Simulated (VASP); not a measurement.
**Single-point calculation, with input and output: ZnO (part 1 of 2)**

ZnO (defect cell, 16 atoms in the cell), computed with Kohn-Sham DFT of a periodic cell, PBE, VASP PAW PBE potentials, recommended, no spin polarisation (VASP 6.6.1).

The structure derives from an entry of the Crystallography Open Database. It belongs to a series of runs on one base structure; here: grid = ENCUT=350 dk=0.6 cell=2x2x1 ISMEAR=0 SIGMA=0.05 LREAL=Auto EDIFF=1e-06.

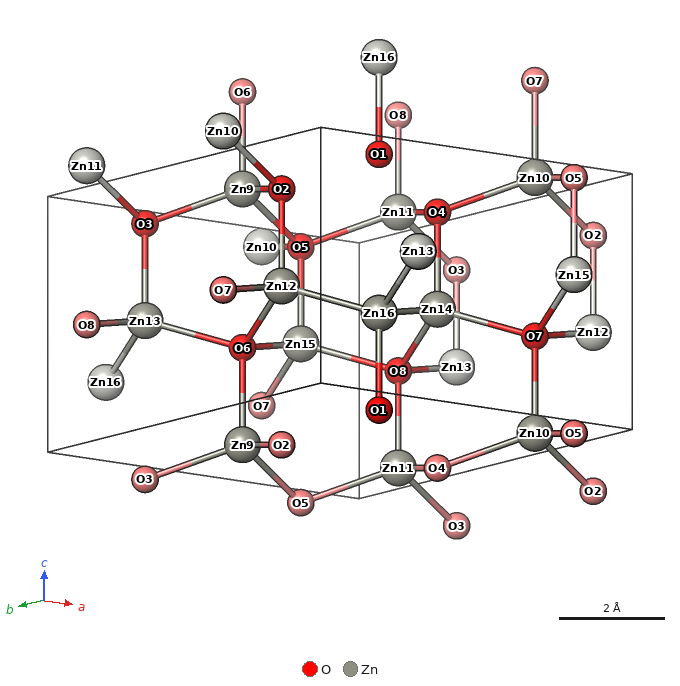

The input geometry (ball-and-stick view of the cell of the calculation, seen at an oblique angle; neighbours outside the cell are drawn fainter; atoms are numbered from 1 in the order of the input).

## INCAR
```
ALGO = Fast
EDIFF = 1E-6
ENCUT = 350
GGA = PE
ISIF = 2
ISMEAR = 0
LASPH = True
LCHARG = False
LREAL = Auto
LWAVE = False
NBANDS = 80
NELM = 120
PREC = Accurate
SIGMA = 0.05
```

## KPOINTS
```
k-points
0
Gamma
  2 2 3
```

## POSCAR
```
ZnO
1.0
    6.4986160000      0.0000000000      0.0000000000
   -3.2493080000      5.6279665454      0.0000000000
    0.0000000000      0.0000000000      5.2057090000
O Zn
8 8
Direct
    0.3333333334      0.1666666666      0.0000000000
    0.1666666666      0.3333333334      0.8790100000
    0.1666666666      0.8333333333      0.8790100000
    0.6666666666      0.3333333334      0.8790100000
    0.6666666666      0.8333333333      0.8790100000
    0.3333333334      0.6666666666      0.3790100000
    0.8333333333      0.1666666666      0.3790100000
    0.8333333333      0.6666666666      0.3790100000
    0.3333333334      0.6666666666      0.0000000000
    0.8333333333      0.1666666666      0.0000000000
    0.8333333333      0.6666666666      0.0000000000
    0.1666666666      0.3333333334      0.5000000000
    0.1666666666      0.8333333333      0.5000000000
    0.6666666666      0.3333333334      0.5000000000
    0.6666666666      0.8333333333      0.5000000000
    0.3333333334      0.1666666666      0.3790100000
```

Run on 1 thread of Intel Xeon (Granite Rapids), 144 GiB of memory available, shared host.

Command:
```bash
cat potpaw_PBE.64/O/POTCAR potpaw_PBE.64/Zn/POTCAR > POTCAR
mpirun -np 1 vasp_std > vasp.out
```

## OSZICAR
```
N       E                     dE             d eps       ncg     rms          rms(c)
DAV:   1     0.153889010478E+04    0.15389E+04   -0.53545E+04   640   0.203E+03
DAV:   2     0.229896795037E+03   -0.13090E+04   -0.12617E+04   648   0.550E+02
DAV:   3    -0.482822017181E+02   -0.27818E+03   -0.26867E+03   728   0.220E+02
DAV:   4    -0.695464559495E+02   -0.21264E+02   -0.20968E+02   696   0.661E+01
DAV:   5    -0.699640406040E+02   -0.41758E+00   -0.41638E+00   712   0.909E+00    0.282E+01
RMM:   6    -0.619073534493E+02    0.80567E+01   -0.64282E+01   713   0.281E+01    0.269E+01
RMM:   7    -0.594679550550E+02    0.24394E+01   -0.14381E+01   693   0.178E+01    0.125E+01
RMM:   8    -0.587903050389E+02    0.67765E+00   -0.20219E+00   697   0.494E+00    0.899E+00
RMM:   9    -0.585817382279E+02    0.20857E+00   -0.68855E-01   695   0.396E+00    0.227E+00
RMM:  10    -0.585812353545E+02    0.50287E-03   -0.16205E-01   719   0.193E+00    0.748E-01
RMM:  11    -0.585800487035E+02    0.11867E-02   -0.63148E-02   777   0.915E-01    0.316E-01
RMM:  12    -0.585801534968E+02   -0.10479E-03   -0.14407E-02   742   0.422E-01    0.145E-01
RMM:  13    -0.585804129729E+02   -0.25948E-03   -0.34227E-03   722   0.255E-01    0.878E-02
RMM:  14    -0.585803282419E+02    0.84731E-04   -0.77198E-04   742   0.113E-01    0.193E-02
RMM:  15    -0.585803510982E+02   -0.22856E-04   -0.22685E-04   772   0.417E-02    0.189E-02
RMM:  16    -0.585803547152E+02   -0.36170E-05   -0.53958E-05   728   0.305E-02    0.690E-03
RMM:  17    -0.585803555059E+02   -0.79073E-06   -0.11191E-05   613   0.130E-02    0.428E-03
RMM:  18    -0.585803553343E+02    0.17156E-06   -0.53498E-06   533   0.680E-03
   1 F= -.58580355E+02 E0= -.58576492E+02  d E =-.772764E-02
```

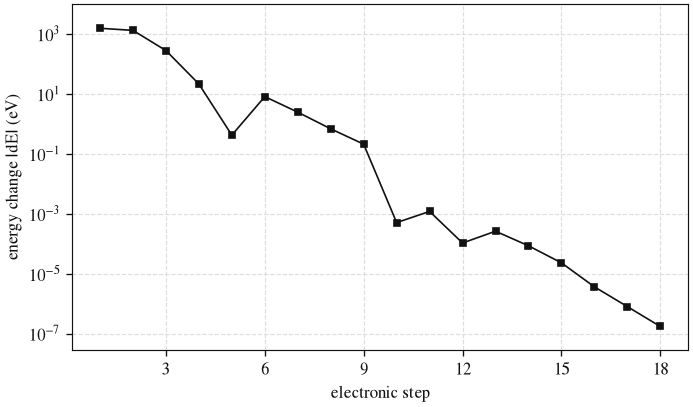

Convergence of the self-consistent field: energy change |dE| against the electronic step. It takes 18 electronic steps. The density is held fixed in the first few steps, and dE rises again when its update begins.

## Parts of OUTCAR
```
EDIFF = 1E-6
   ENCUT = 350
   GGA = PE
   ISIF = 2
   ISMEAR = 0
   LASPH = True
   LREAL = Auto
   NELM = 120
   PREC = Accurate

 Found      4 irreducible k-points:

 Following reciprocal coordinates:
            Coordinates               Weight
  0.000000  0.000000  0.000000      1.000000
  0.500000 -0.000000  0.000000      3.000000
  0.000000  0.000000  0.333333      2.000000
  0.500000 -0.000000  0.333333      6.000000
   k-points           NKPTS =      4   k-points in BZ     NKDIM =      4   number of bands    NBANDS=     80
   number of dos      NEDOS =    301   number of ions     NIONS =     16
   total plane-waves  NPLWV =  51200
   dimension x,y,z NGX =    40 NGY =   40 NGZ =   32
   dimension x,y,z NGXF=    80 NGYF=   80 NGZF=   64
   ions per type =               8   8
   NGX,Y,Z   is equivalent  to a cutoff of  10.23, 10.23, 10.22 a.u.
   NGXF,Y,Z  is equivalent  to a cutoff of  20.47, 20.47, 20.44 a.u.
 SYSTEM =  unknown system
   PREC   = accura    normal or accurate (medium, high low for compatibility)
   ISTART =      0    job   : 0-new  1-cont  2-samecut
   ICHARG =      2    charge: 1-file 2-atom 10-const
   ISPIN  =      1    spin polarized calculation?
   LNONCOLLINEAR =      F non collinear calculations
   LSORBIT =      F    spin-orbit coupling
   LASPH  =      T    aspherical Exc in radial PAW
   ENCUT  =  350.0 eV  25.72 Ry    5.07 a.u.   9.91  9.91  7.94*2*pi/ulx,y,z
   NELM   =    120;   NELMIN=  2; NELMDL= -5     # of ELM steps
   EDIFF  = 0.1E-05   stopping-criterion for ELM
   LREAL  =      T    real-space projection
   EDIFFG = 0.1E-04   stopping-criterion for IOM
   NSW    =      0    number of steps for IOM
   IBRION =     -1    ionic relax: 0-MD 1-quasi-New 2-CG
   NFREE  =      0    steps in history (QN), initial steepest desc. (CG)
   ISIF   =      2    stress and relaxation
   ISYM   =      2    0-nonsym 1-usesym 2-fastsym
   POTIM  = 0.5000    time-step for ionic-motion
   TEBEG  =    0.0;   TEEND  =   0.0 temperature during run
   PSTRESS=    0.0 pullay stress
   NELECT =     144.0000    total number of electrons
   NUPDOWN=      -1.0000    fix difference up-down
   EMIN   =  10.00;   EMAX   =-10.00  energy-range for DOS
   EFERMI =   0.00;   METHOD = LEGACY
   ISMEAR =     0;   SIGMA  =   0.05  broadening in eV -4-tet -1-fermi 0-gaus
   EFERMI_NEDOS =   21; number of points for ismear=-14 and -15
   IALGO  =     68    algorithm
   IMIX   =      4    mixing-type and parameters
     AMIX     =   0.40;   BMIX     =  1.00
     AMIX_MAG =   1.60;   BMIX_MAG =  1.00
  volume/ion in A,a.u.               =      11.90        80.30
  Fermi-wavevector in a.u.,A,eV,Ry     =   1.491574  2.818667 30.270160  2.224794
  Thomas-Fermi vector in A             =   2.604212
   LORBIT       =      0    0 simple, 1 ext, 2 COOP (PROOUT), +10 PAW based schemes
   GGA     = PE    functional components
   LHFCALC =     F    Hartree Fock is set to
   AEXX    =    0.0000 exact exchange contribution
   IVDW    =     0    specifies the selected vdW correction
   LEPSILON=     F    determine dielectric tensor
   LRPA    =     F    only Hartree local field effects (RPA)
 non-spin polarized calculation
 RMM-DIIS sequential band-by-band and
 Gauss-broadening in eV      SIGMA  =   0.05
  energy-cutoff  :      350.00
  volume of cell :      190.39
 maximum number of plane-waves:      2835
 NGX is ok and might be reduce to    40
   NGX = 19   NGY = 19   NGZ = 15

 number of electron     143.9999870 magnetization

 Free energy of the ion-electron system (eV)
  ---------------------------------------------------
  ext. energy  EPLUGINS =         0.00000000
  ---------------------------------------------------
  free energy    TOTEN  =       -58.58035533 eV

  energy without entropy =      -58.57262769  energy(sigma->0) =      -58.57649151

 E-fermi :   2.3827     XC(G=0): -10.9647     alpha+bet : -7.9033

 val. band max:        2.3591821561   @ k =   0.0000   0.0000   0.3333
 cond. band min:       2.4722760960   @ k =   0.0000   0.0000   0.0000
 fundamental gap:      0.1130939399
 Fermi energy:         2.3827100834

 k-point     1 :       0.0000    0.0000    0.0000
  band No.  band energies     occupation
      1     -17.1768      2.00000
      2     -16.6766      2.00000
      3     -16.4723      2.00000
      4     -16.4723      2.00000
      5     -16.0177      2.00000
      6     -15.7850      2.00000
      7     -15.7850      2.00000
      8     -14.5280      2.00000
      9      -6.6431      2.00000
     10      -6.6430      2.00000
     11      -6.2850      2.00000
     12      -6.0874      2.00000
     13      -6.0874      2.00000
     14      -5.3793      2.00000
     15      -5.0763      2.00000
     16      -5.0763      2.00000
     17      -4.9153      2.00000
     18      -4.9153      2.00000
     19      -4.8943      2.00000
     20      -4.8648      2.00000
     21      -4.7157      2.00000
     22      -4.6079      2.00000
     23      -4.6079      2.00000
     24      -4.4384      2.00000
     25      -4.4272      2.00000
     26      -4.4272      2.00000
     27      -4.3717      2.00000
     28      -4.3379      2.00000
     29      -4.3379      2.00000
     30      -4.2023      2.00000
     31      -4.2023      2.00000
     32      -4.0685      2.00000
     33      -3.8977      2.00000
     34      -3.8977      2.00000
     35      -3.8660      2.00000
     36      -3.8146      2.00000
     37      -3.8146      2.00000
     38      -3.6882      2.00000
     39      -3.5943      2.00000
     40      -3.5943      2.00000
     41      -3.5120      2.00000
     42      -3.4489      2.00000
     43      -3.4488      2.00000
     44      -3.2568      2.00000
     45      -3.2568      2.00000
     46      -3.1011      2.00000
     47      -3.0841      2.00000
     48      -3.0841      2.00000
     49      -3.0471      2.00000
     50      -2.8016      2.00000
     51      -2.8016      2.00000
     52      -2.5948      2.00000
     53      -2.5000      2.00000
     54      -2.5000      2.00000
     55      -2.4868      2.00000
     56      -2.0958      2.00000
     57      -1.9742      2.00000
     58      -1.9742      2.00000
     59      -1.3149      2.00000
     60      -1.2423      2.00000
     61      -1.2423      2.00000
     62      -0.4251      2.00000
     63      -0.4251      2.00000
     64      -0.2881      2.00000
     65      -0.0728      2.00000
     66      -0.0728      2.00000
     67       0.3254      2.00000
     68       0.4195      2.00000
     69       0.8985      2.00000
     70       0.8985      2.00000
     71       1.1551      2.00000
     72       2.4723      0.01130
     73       2.4723      0.01129
     74       3.8673      0.00000
     75       4.3714      0.00000
     76       4.3714      0.00000
     77       7.0199      0.00000
     78       7.1371      0.00000
     79       7.1375      0.00000
     80       8.2450      0.00000

 k-point     2 :       0.5000   -0.0000    0.0000
  band No.  band energies     occupation
      1     -16.9735      2.00000
      2     -16.7799      2.00000
      3     -16.5612      2.00000
      4     -16.4763      2.00000
      5     -16.0273      2.00000
      6     -15.8713      2.00000
      7     -15.7846      2.00000
      8     -14.4404      2.00000
      9      -6.6812      2.00000
     10      -6.6429      2.00000
     11      -6.2826      2.00000
     12      -6.0964      2.00000
     13      -6.0376      2.00000
     14      -5.2615      2.00000
     15      -5.1310      2.00000
     16      -5.0465      2.00000
     17      -4.9944      2.00000
     18      -4.9544      2.00000
     19      -4.9109      2.00000
     20      -4.7914      2.00000
     21      -4.7273      2.00000
     22      -4.6604      2.00000
     23      -4.6359      2.00000
     24      -4.5190      2.00000
     25      -4.4625      2.00000
     26      -4.3794      2.00000
     27      -4.3426      2.00000
     28      -4.3251      2.00000
     29      -4.2390      2.00000
     30      -4.1576      2.00000
     31      -4.1297      2.00000
     32      -4.0826      2.00000
     33      -3.9962      2.00000
     34      -3.9944      2.00000
     35      -3.8876      2.00000
     36      -3.8092      2.00000
     37      -3.7170      2.00000
     38      -3.7051      2.00000
     39      -3.6196      2.00000
     40      -3.6021      2.00000
     41      -3.4798      2.00000
     42      -3.4697      2.00000
     43      -3.4371      2.00000
     44      -3.2602      2.00000
     45      -3.2153      2.00000
     46      -3.1859      2.00000
     47      -3.1282      2.00000
     48      -3.1033      2.00000
     49      -2.9994      2.00000
     50      -2.9706      2.00000
     51      -2.8028      2.00000
     52      -2.6522      2.00000
     53      -2.3954      2.00000
     54      -2.2927      2.00000
     55      -2.1163      2.00000
     56      -2.0622      2.00000
     57      -1.7256      2.00000
     58      -1.6379      2.00000
     59      -1.6032      2.00000
     60      -1.2870      2.00000
     61      -0.9304      2.00000
```
